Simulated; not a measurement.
# The crystal structure of Al₂CdS₄

Al₂CdS₄, tetragonal, space group I4̄ (No. 82); a = 5.521 Å and c = 10.153 Å. Cell and atoms were relaxed with PBEsol.

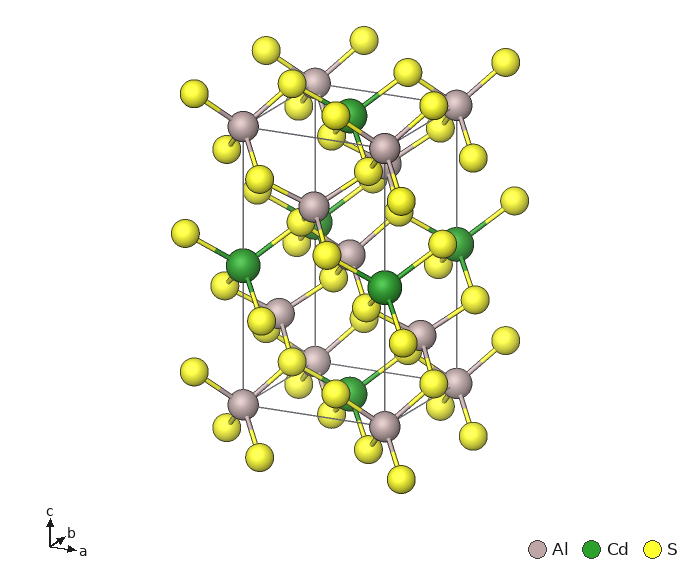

Thin lines mark the conventional cell. Atoms beyond the cell are drawn where they complete the neighbours of those inside.

Around each Al lie four S, at the corners of a distorted tetrahedron, 2.26 Å away. Around each Cd lie four S, at the corners of a tetrahedron, 2.52 Å away. The AlS₄ tetrahedra share corners with one another. No two CdS₄ tetrahedra have an atom in common. Each S is bound to two Al and one Cd. Taken together, the bonds run through the whole crystal in three dimensions.

The conventional cell holds 2 formula units in 309.5 Å³, which makes a density of 3.16 g/cm³.

The run (cell relaxation, PBEsol, Al2CdS4, 7 atoms, k-mesh 6×6×6, cutoff 1387.8 eV) took 51 s on 8 threads of Intel Xeon 6975P-C (Granite Rapids), shared host.
